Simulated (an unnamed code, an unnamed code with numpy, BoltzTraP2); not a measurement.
# Rb2Te: |S| of electrons against n = N_ionised, fitted and tested on a withheld row

System: Rb2Te, 2 Rb and 1 Te in the cell, space group Fm-3m. Cell as run: a = 5.844, b = 5.844, c = 5.844 Å, angles 60.0, 60.0, 60.0°, 3 atoms. From the study “Rb2Te: polar coupling, polarons and model mobilities”.

Method: DFT LDA, scalar-relativistic, plane waves, PAW (unnamed code). Settings shared by all rows: cutoff 420 eV. The relaxation-time mobilities include in-scattering, computed again from the inputs after a first pass without it. The continuum model cannot tell whether a carrier traps itself on a few atoms, as holes do in many halides and oxides. Two models stand side by side: the polaron model dresses the carrier and counts polar modes alone, while the relaxation-time model keeps the bare mass and adds acoustic and impurity scattering, so their mobilities need not agree. Hellwarth's formula also reads low where kT is well under the phonon energy, by about 3kT/2ħω. These are closed-form models on parabolic, isotropic bands, good for trends.

Parabolic valleys; elastic rates added, polar scattering with in-scattering (Rode's ladder).

Computed values, one withheld:

```csv
n = N_ionised (cm⁻³),|S| of electrons (μV/K)
1.000e15,947
1.000e16,750
1.000e17,?
1.000e18,367
1.000e19,178
1.000e20,54
```

**Question.** What |S| of electrons should the row at n = N_ionised = 1.000e17 cm⁻³ hold? Fit a suitable law to the other rows.

**Law.** For a non-degenerate semiconductor the Seebeck coefficient moves by (k/e) ln 10 = 198 μV/K for each decade of carriers, a straight line in log10 n. Only rows with |S| over 200 μV/K (a picked bound, near the onset of degeneracy) and past any maximum of |S| are used. In symbols, S = c0 + c1 log10 n, with |S| of electrons in μV/K.

**Fit.** Least squares on 3 rows: the means are 16.3333 for log10 n and 688 for the value; the sums about the means are Sxx = 4.66667 and Sxy = -901. So c1 = Sxy/Sxx = -193.07 and c0 = 688 − c1 × 16.3333 = 3841.5.

```csv
n = N_ionised (cm⁻³),log10 n,computed,fit,computed − fit
1.000e15,15,947,945.5,1.5
1.000e16,16,750,752.4,-2.4
1.000e18,18,367,366.2,0.8
```

The slope is -193 μV/K a decade, 97 % of the non-degenerate 198.

**Prediction.** At n = N_ionised = 1.000e17 cm⁻³, log10 n = 17, so the law predicts 559.3 μV/K. The computed value is 557 μV/K, 2.3 below the prediction (0.4 % of it). The row lies between fitted rows, so this is an interpolation.

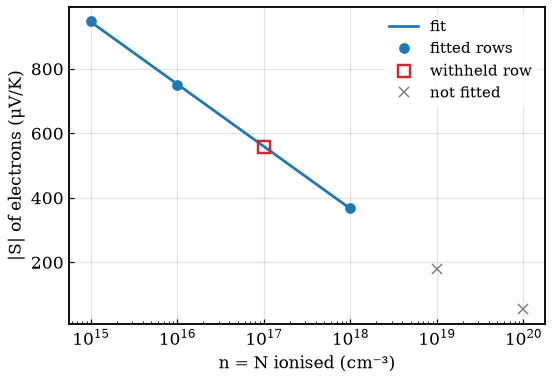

The rows, the fitted law and the withheld row.

Measured cost of this study's runs, whether or not they are used above (LDA, Rb2Te, 3 atoms), all on 2 threads of Arm Neoverse V1, shared host:

| program | run | k-mesh | cutoff | dense mesh | runs | wall time |
| --- | --- | --- | --- | --- | --- | --- |
| unnamed code | SCF | 4×4×4 | 420 eV | – | 1 | 0.99 s |
| unnamed code | cell relaxation | 6×6×6 | 420 eV | – | 3 | 3.7 to 8.7 s each |
| unnamed code | SCF | 6×6×6 | 420 eV | – | 1 | 16 s |
| unnamed code | SCF, dense-mesh levels and bands, from a saved state | 6×6×6 | 420 eV | 12×12×12 | 1 | 8.1 s |
| unnamed code | SCF and states at listed k-points, from a saved state | 6×6×6 | 420 eV | – | 1 | 12 s |
| BoltzTraP2 | BoltzTraP2 interpolation and integration | – | – | 12×12×12 | 1 | 3.9 s |
| unnamed code | SCF and states at listed k-points | 6×6×6 | 420 eV | – | 4 | 2.3 to 3.9 s each |
| unnamed code | relaxation of atoms and states at listed k-points | 6×6×6 | 420 eV | – | 2 | 10 s each |
| unnamed code | DFPT phonons | 6×6×6 | 420 eV | – | 1 | 66 s |

[Launcher and loader lines and one remark on files are left out of these logs.]

[Logs are printed without paths, hosts, clocks, repeated set-up lines and the standing remarks that a program may print on its own settings, such as how far it seeks lower states.]

[Hosts, paths, dates, database ids (printed as entryN), source tags and the programs' standing remarks are cut or masked in the printed files.]
